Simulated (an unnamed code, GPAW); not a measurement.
**Optical spectrum of TiPbS3 (model structure), level by level**

Aim: to see which settings the spectrum of TiPbS3 (model structure) depends on. The cell was made here by substitution or stacking, whether or not such a phase is known. It was built so: All Hf replaced by Ti and O replaced by S in the Pm-3m structure of HfPbO3. The cell is first relaxed with the unnamed code.

Program: GPAW 26.7.0. Level of theory: DFT, RPBE, plane-wave PAW (GPAW data sets), scalar-relativistic, RPA, optical limit. Results are calculated unless marked as measured.

### 1. The structure

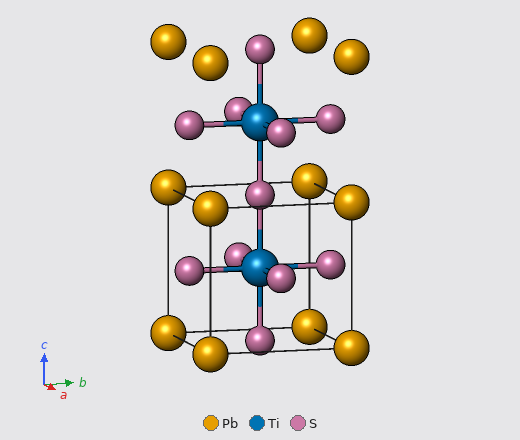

The cell as given, slightly off an axis (lead orange, titanium blue, sulfur pink). 1×1×2 cells are drawn. Some periodic images of atoms are drawn too.

### 2. Relaxation

The structure was built or cut out here, so it is relaxed before any spectrum is computed.

This step: DFT, RPBE, plane-wave PAW, default files, scalar-relativistic, relaxation (unnamed code).

Contents of input.yaml:

```yaml
crystal:
  lattice:
    - [4.89049671, 0.0, 0.0]
    - [0.0, 4.89049671, 0.0]
    - [0.0, 0.0, 4.89049671]
  atoms:
    - { symbol: Pb, position: [0.0, 0.0, 0.0] }
    - { symbol: Ti, position: [0.5, 0.5, 0.5] }
    - { symbol: S, position: [0.5, 0.5, 0.0] }
    - { symbol: S, position: [0.5, 0.0, 0.5] }
    - { symbol: S, position: [0.0, 0.5, 0.5] }
kpoints:
  mp_grid: { grid: [5, 5, 5] }
scf:
  occupations: { method: fermi_dirac, width: 0.05 }
hamiltonian:
  xc: rpbe
output:
  forces: true
  stress: true
  write_density: true
  write_potential: true
  elf: true
  volumetric_format: npy
relax:
  f_tol: 0.02
  max_steps: 50
  cell: {}
```

Launch:

```sh
$ dft run input.yaml --threads 1 --pin off --max-ram 4096MiB --backend cpu --events-out ev --progress --plain --runs-dir out
```

Numbers of over 12 decimals in the logs are rounded to 6 here.

The program printed:

```text
Engine: dft, aarch64-unknown-linux-gnu
Pseudopotentials: kind: paw
Pseudopotential: Pb, paw, valence charge 14, recommended cutoff 420 eV (normal), Pb.paw
Pseudopotential: Ti, paw, valence charge 12, recommended cutoff 420 eV (normal), Ti.paw
Pseudopotential: S, paw, valence charge 6, recommended cutoff 420 eV (normal), S.paw
Functional definition: RPBE
  parameter kappa = 0.804
[...]
F+E_penalty+E_count = -17146.06862694 eV   max|allowed force component| = 4.239e-29 eV/Å   (the final SCF, on the basis selected at the relaxed cell)
  cell:  # Å, volume = 112.1528 Å³
    - [4.822476, 0, 0]
    - [0, 4.822476, 0]
    - [0, 0, 4.822476]
  atoms:
    - { symbol: Pb, position: [0, 0, 0] }
    - { symbol: Ti, position: [0.5, 0.5, 0.5] }
    - { symbol: S, position: [0.5, 0.5, 0] }
    - { symbol: S, position: [0.5, 0, 0.5] }
    - { symbol: S, position: [0, 0.5, 0.5] }
[key lines of the parts left out:]
SCF converged after 6 iterations
Free energy (F): -17146.068627 eV
Fermi energy:    7.982376 eV
P = ⅓ Tr σ = 0.0077 GPa (0.077 kbar)
```

Run time: 8.8 s. Hardware: 1 thread of Arm Neoverse V2, shared host; peak memory 0.4 GiB.

The steps of the relaxation:

```
step  energy less that of the first step (eV)  largest force component (eV/Å)  pressure (GPa)  volume (Å³)
   1                                   0.0000                          0.0000           -2.70       116.97
   2                                  -0.0423                          0.0000           -0.08       112.29
   3                                  -0.0423                          0.0000            0.01       112.15
  4*                                  -0.0419                          0.0000            0.01       112.15
```

Relaxation steps marked * repeat the geometry before them on a plane-wave basis chosen anew for their cell, so energy and pressure can jump there.

Forces are held to the 48 operations that the run works with; a distortion that breaks them can't arise in this run.

```
conventional cell, symmetrised  before  after  change
                         a (Å)   4.890  4.822  -1.4 %
                         b (Å)   4.890  4.822  -1.4 %
                         c (Å)   4.890  4.822  -1.4 %
              volume (Å³/atom)   23.39  22.43  -4.1 %
```

The relaxed structure:

```xyz
5
Lattice="4.8225 0.0000 0.0000 0.0000 4.8225 0.0000 0.0000 0.0000 4.8225" Properties=species:S:1:pos:R:3 pbc="T T T"
Pb    0.0000    0.0000    0.0000
Ti    2.4112    2.4112    2.4112
S     2.4112    2.4112    0.0000
S     2.4112    0.0000    2.4112
S     0.0000    2.4112    2.4112
```

The relaxation ends with a pressure of 0.01 GPa.

### 3. Ground state

The self-consistent density comes first; it also tells whether there is a gap, which decides the occupations and the need for a Drude term.

This step: DFT, RPBE, plane-wave PAW (GPAW data sets), scalar-relativistic, ground state (GPAW 26.7.0).

Contents of gs.py:

```python
from ase import Atoms
from ase.dft.bandgap import bandgap
from gpaw import GPAW, PW, FermiDirac

atoms = Atoms(['Pb', 'Ti', 'S', 'S', 'S'],
              cell=[[4.82247556, 0.00000000, 0.00000000],
                    [0.00000000, 4.82247556, 0.00000000],
                    [0.00000000, 0.00000000, 4.82247556]],
              scaled_positions=[[0.00000000, 0.00000000, 1.00000000],
                                [0.50000000, 0.50000000, 0.50000000],
                                [0.50000000, 0.50000000, 0.00000000],
                                [0.50000000, 0.00000000, 0.50000000],
                                [0.00000000, 0.50000000, 0.50000000]],
              pbc=[True, True, True])
atoms.calc = GPAW(mode=PW(500), xc='RPBE', kpts={'size': (5, 5, 5), 'gamma': True},
                  occupations=FermiDirac(0.05), maxiter=150, txt='gs.txt')
print('energy (eV)', atoms.get_potential_energy())
print('Fermi level (eV)', atoms.calc.get_fermi_level())
print('valence electrons', atoms.calc.get_number_of_electrons())
print('gap (eV)', bandgap(atoms.calc, output=None)[0])
print('direct gap (eV)', bandgap(atoms.calc, direct=True, output=None)[0])
atoms.calc.write('gs.gpw')
```

Launch:

```sh
$ OMP_NUM_THREADS=1 python gs.py
```

The program printed:

```text
__  _  _
 | _ |_)|_||  |
 |__||  | ||/\| - 26.7.0

Versions:
  Python: 3.12.14
  ASE:    3.29.0
  Numpy:  2.5.5
  Scipy:  1.18.1
  Libxc:  7.0.0

Input parameters:
  mode=PW(ecut=500.0),
  kpts=MonkhorstPack(size=(5, 5, 5), gamma=True),
  maxiter=150,
  occupations=Occupations(name='fermi-dirac', width=0.05, fixmagmom=False),
  xc=XC(name='RPBE')

Diagonalizing LCAO Hamiltonian
Converting LCAO to pw mode
[...]
| band index |      eig [eV] | occ [0-2] |
|          0 |       -52.008 |     2.000 |
|        ... |               |           |
|         17 |         4.732 |     2.000 |
|         18 |         4.732 |     2.000 |
[...]
|         29 |         9.849 |     0.000 |
|         30 |        11.805 |     0.000 |

No gap
No difference between direct/indirect transitions

--- standard output ---
energy (eV) -24.755167
Fermi level (eV) 5.951106
valence electrons 44.0
gap (eV) 0.0
direct gap (eV) 0.0
[key lines of the parts left out:]
Converged in 11 steps
Free energy:     -24.767393
dipole moment: (-35.789054, -35.789054, 4.829153)  # |e|*Ang
```

Read-outs, printed or worked out from the files:

```
energy       : -24.76 eV
Fermi energy : 5.951 eV
electrons    : 44
```

There are states at the Fermi level within the smearing, so the occupations stay smeared and the carriers get a Drude term.

### 4. Bands for the response

At the fixed density, many empty bands are solved on the mesh of the response, since the spectrum sums over them.

This step: DFT, RPBE, plane-wave PAW (GPAW data sets), scalar-relativistic, bands at fixed density (GPAW 26.7.0).

Contents of nscf.py:

```python
from ase.dft.bandgap import bandgap
from gpaw import GPAW, FermiDirac

calc = GPAW('gs.gpw').fixed_density(kpts={'size': (8, 8, 8), 'gamma': True}, nbands=65, convergence={'bands': 59},
                                    occupations=FermiDirac(0.05), txt='nscf.txt')
print('gap (eV)', bandgap(calc, output=None)[0])
print('direct gap (eV)', bandgap(calc, direct=True, output=None)[0])
print('top band over the Fermi level (eV)', min(calc.get_eigenvalues(kpt=k)[58] for k in range(len(calc.get_ibz_k_points()))) - calc.get_fermi_level())
calc.write('full.gpw', mode='all')
```

Launch:

```sh
$ OMP_NUM_THREADS=1 python nscf.py
```

The program printed:

```text
Diagonalizing LCAO Hamiltonian
Converting LCAO to pw mode
convergence criteria:
- Maximum integral of absolute [eigenst]ate change: 4e-08 eV^2 / valence electron
maximum number of iterations: 150

SCF iterations
|iter     |      energy | eigst |  dens |
|iter:   1||             | +3.21 |       |
|iter:   2||             | +2.05 |       |
|iter:   3||             | +1.07 |       |
[...]
|iter:  12||             | -6.43 |       |
|iter:  13||             | -7.01 |       |
|iter:  14||             | -7.59c|       |
SCF steps: 14
  __  _  _
 | _ |_)|_||  |
 |__||  | ||/\| - 26.7.0

Versions:
  Python: 3.12.14
  ASE:    3.29.0
  Numpy:  2.5.5
  Scipy:  1.18.1
  Libxc:  7.0.0

Input parameters:
  mode=PW(ecut=500.0),
  convergence={'bands': 59},
  gpts=array([25, 25, 25]),
  kpts=MonkhorstPack(size=(8, 8, 8), gamma=True),
  maxiter=150,
  nbands=65,
  occupations=Occupations(name='fermi-dirac', width=0.05, fixmagmom=False),
  parallel={},
  xc=XC(name='RPBE')

--- standard output ---
gap (eV) 0.0
direct gap (eV) 0.0
top band over the Fermi level (eV) 19.094975
```

### 5. Dielectric function, RPA

Transitions between filled and empty bands, summed over the zone, give the optical response, so mesh, band count and broadening shape it.

The induced potential is part of this response.

This step: DFT, RPBE, plane-wave PAW (GPAW data sets), scalar-relativistic, RPA, optical limit (GPAW 26.7.0).

Contents of df.py:

```python
from gpaw.response.df import DielectricFunction

df = DielectricFunction('full.gpw', frequencies={'type': 'nonlinear', 'domega0': 0.03, 'omega2': 8},
                        ecut=50,
                        eta=0.15,
                        nbands=59,
                        rate=0.1,
                        txt='df.txt')
for direction in ['x']:
    df.get_dielectric_function(xc='RPA', direction=direction, filename=f'df_{direction}.csv')
```

Launch:

```sh
$ OMP_NUM_THREADS=1 python df.py
```

The program printed:

```text
Using integrator: PointIntegrator
NonLinearFrequencyDescriptor(from 0.000 to 79.533 eV, 519 points)
Nonperiodic BCs:  [False False False]
Using integrator: PointIntegrator
NonLinearFrequencyDescriptor(from 0.000 to 79.533 eV, 519 points)
Nonperiodic BCs:  [False False False]
Using integrator: PointIntegrator

Calculating chi0 body with:
    Ground state adapter containing:
    Number of spins: 1
    Number of kpoints: 512
    Number of irreducible kpoints: 35
    Number of completely occupied states: 19
    Number of partially occupied states: 25

[...]
Integral kind: spectral function wings

Calculating drude chi0 with:
    Number of frequency points:519
    Plasma frequency decay rate: 0.1 eV

    Ground state adapter containing:
    Number of spins: 1
    Number of kpoints: 512
    Number of irreducible kpoints: 35
    Number of completely occupied states: 19
    Number of partially occupied states: 25

Symmetries of q_c:
    Direct symmetries (Uq -> q): 48
    Indirect symmetries (TUq -> q): 0
In total 48 allowed symmetries.

35 groups of equivalent kpoints. 93.1640625% reduction.

Integral kind: intraband
Plasma frequency:
[[1.78+0.j 0.  +0.j 0.  +0.j]
 [0.  +0.j 1.78+0.j 0.  +0.j]
 [0.  +0.j 0.  +0.j 1.78+0.j]]
```

The Im ε, E ∥ x has structure finer than the step of the table below, so its rows give means over 1 eV, whole bins alone (the curve runs from 0.305 to 15.0 eV). Peaks (eV: height): 1.6: 23.9.

Sum at mesh points, not converged in k. Table of Im ε, E ∥ x by photon energy; means over each step:

```
photon energy (eV)  Im ε, E ∥ x
                 1         11.8
                 2         16.3
                 3         9.18
                 4         8.58
                 5         7.15
                 6         3.26
                 7         2.20
                 8         2.86
                 9         2.18
                10         2.13
                11         2.04
                12         2.08
                13         1.56
                14         1.01
```

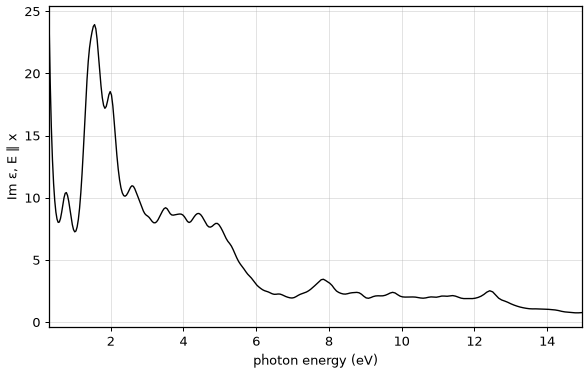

Im ε, E ∥ x, plotted against photon energy.

### 6. ALDA kernel

The adiabatic LDA kernel adds short-range exchange and correlation to the response; in crystals it binds no excitons.

This step: DFT, RPBE, plane-wave PAW (GPAW data sets), scalar-relativistic, linear-response TDDFT with the ALDA kernel, optical limit (GPAW 26.7.0).

Changes to df.py since step 5:

```diff
@@ -9,2 +9,2 @@
 for direction in ['x']:
-    df.get_dielectric_function(xc='RPA', direction=direction, filename=f'df_{direction}.csv')
+    df.get_dielectric_function(xc='ALDA', direction=direction, filename=f'df_{direction}.csv')
```

Launch:

```sh
$ OMP_NUM_THREADS=1 python df.py
```

The program printed:

```text
Using integrator: PointIntegrator
NonLinearFrequencyDescriptor(from 0.000 to 79.533 eV, 519 points)
Nonperiodic BCs:  [False False False]
Using integrator: PointIntegrator
NonLinearFrequencyDescriptor(from 0.000 to 79.533 eV, 519 points)
Nonperiodic BCs:  [False False False]
Using integrator: PointIntegrator

Calculating chi0 body with:
    Ground state adapter containing:
    Number of spins: 1
    Number of kpoints: 512
    Number of irreducible kpoints: 35
    Number of completely occupied states: 19
    Number of partially occupied states: 25

[...]
Integral kind: spectral function wings

Calculating drude chi0 with:
    Number of frequency points:519
    Plasma frequency decay rate: 0.1 eV

    Ground state adapter containing:
    Number of spins: 1
    Number of kpoints: 512
    Number of irreducible kpoints: 35
    Number of completely occupied states: 19
    Number of partially occupied states: 25

Symmetries of q_c:
    Direct symmetries (Uq -> q): 48
    Indirect symmetries (TUq -> q): 0
In total 48 allowed symmetries.

35 groups of equivalent kpoints. 93.1640625% reduction.

Integral kind: intraband
Plasma frequency:
[[1.78+0.j 0.  +0.j 0.  +0.j]
 [0.  +0.j 1.78+0.j 0.  +0.j]
 [0.  +0.j 0.  +0.j 1.78+0.j]]
```

The Im ε has structure finer than the step of the table below, so its rows give means over 1 eV, whole bins alone (the curve runs from 0.305 to 15.0 eV). Peaks (eV: height): base run 1.6: 23.9; ALDA kernel 1.6: 24.4.

The runs together. The Im ε by photon energy; means over each step:

```
photon energy (eV)  base run  ALDA kernel
                 1      11.8         12.0
                 2      16.3         16.7
                 3      9.18         9.52
                 4      8.58         8.85
                 5      7.15         7.13
                 6      3.26         3.21
                 7      2.20         2.25
                 8      2.86         3.01
                 9      2.18         2.38
                10      2.13         2.37
                11      2.04         2.32
                12      2.08         2.38
                13      1.56         1.44
                14      1.01         1.05
```

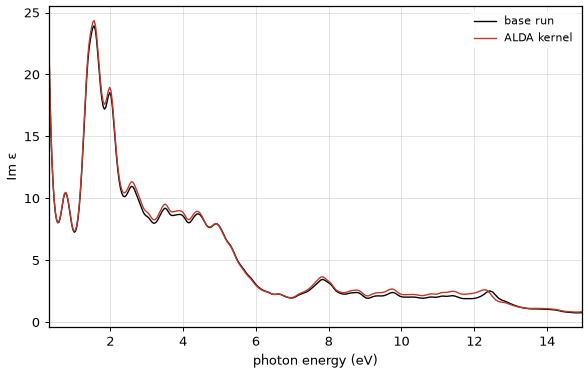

Im ε, plotted against photon energy.

### 7. Carrier damping, 0.01 eV

The carriers' scattering rate is a typed number in the Drude term.

This step: DFT, RPBE, plane-wave PAW (GPAW data sets), scalar-relativistic, RPA, optical limit (GPAW 26.7.0).

Contents of df.py:

```python
from gpaw.response.df import DielectricFunction

df = DielectricFunction('full.gpw', frequencies={'type': 'nonlinear', 'domega0': 0.03, 'omega2': 8},
                        ecut=50,
                        eta=0.15,
                        nbands=59,
                        rate=0.01,
                        txt='df.txt')
for direction in ['x']:
    df.get_dielectric_function(xc='RPA', direction=direction, filename=f'df_{direction}.csv')
```

Launch:

```sh
$ OMP_NUM_THREADS=1 python df.py
```

The program printed:

```text
Using integrator: PointIntegrator
NonLinearFrequencyDescriptor(from 0.000 to 79.533 eV, 519 points)
Nonperiodic BCs:  [False False False]
Using integrator: PointIntegrator
NonLinearFrequencyDescriptor(from 0.000 to 79.533 eV, 519 points)
Nonperiodic BCs:  [False False False]
Using integrator: PointIntegrator

Calculating chi0 body with:
    Ground state adapter containing:
    Number of spins: 1
    Number of kpoints: 512
    Number of irreducible kpoints: 35
    Number of completely occupied states: 19
    Number of partially occupied states: 25

[...]
Integral kind: spectral function wings

Calculating drude chi0 with:
    Number of frequency points:519
    Plasma frequency decay rate: 0.01 eV

    Ground state adapter containing:
    Number of spins: 1
    Number of kpoints: 512
    Number of irreducible kpoints: 35
    Number of completely occupied states: 19
    Number of partially occupied states: 25

Symmetries of q_c:
    Direct symmetries (Uq -> q): 48
    Indirect symmetries (TUq -> q): 0
In total 48 allowed symmetries.

35 groups of equivalent kpoints. 93.1640625% reduction.

Integral kind: intraband
Plasma frequency:
[[1.78+0.j 0.  +0.j 0.  +0.j]
 [0.  +0.j 1.78+0.j 0.  +0.j]
 [0.  +0.j 0.  +0.j 1.78+0.j]]
```

The Im ε has structure finer than the step of the table below, so its rows give means over 1 eV, whole bins alone (the curve runs from 0.305 to 15.0 eV). Peaks (eV: height): base run 1.6: 23.9; carrier damping, 0.01 eV 1.6: 23.8.

The runs together. The Im ε by photon energy; means over each step:

```
photon energy (eV)  base run  carrier damping, 0.01 eV
                 1      11.8                      10.8
                 2      16.3                      16.3
                 3      9.18                      9.16
                 4      8.58                      8.57
                 5      7.15                      7.15
                 6      3.26                      3.26
                 7      2.20                      2.20
                 8      2.86                      2.86
                 9      2.18                      2.18
                10      2.13                      2.13
                11      2.04                      2.04
                12      2.08                      2.08
                13      1.56                      1.56
                14      1.01                      1.01
```

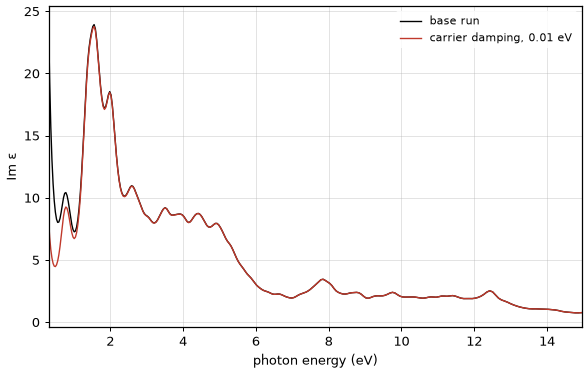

Im ε against photon energy.

### 8. What came out

In words: The carriers' damping of 0.1 eV is typed, not computed; it shapes the response at the lowest energies. The run has no spin polarisation; magnetic order or correlation, untested here, could change the spectrum. Spin-orbit coupling is left out although heavy atoms are present. In this version of GPAW the matrix elements of the optical limit are incomplete, which can lower ε − 1 by up to a tenth where first-row anions or d states rule, and shift it by more in d metals. GPAW's carrier term has the form −ωp²/(ω + i·rate)², which damps like twice the rate and fails at low energy, so the curves leave the lowest energies out. In the base run the sum runs over mesh points 0.16 Å⁻¹ apart with no interpolation, so peaks are partly noise of the mesh, and the Drude plasma energy, a sum over the Fermi surface, isn't converged.

[Machine, clock and banner lines and Python warnings are left out of the logs.]

[Logs are printed without paths, hosts, clocks, repeated set-up lines and the standing remarks that a program may print on its own settings, such as how far it seeks lower states.]

[Hosts, paths, dates, database ids (printed as entryN), source tags and the programs' standing remarks are cut or masked in the printed files.]
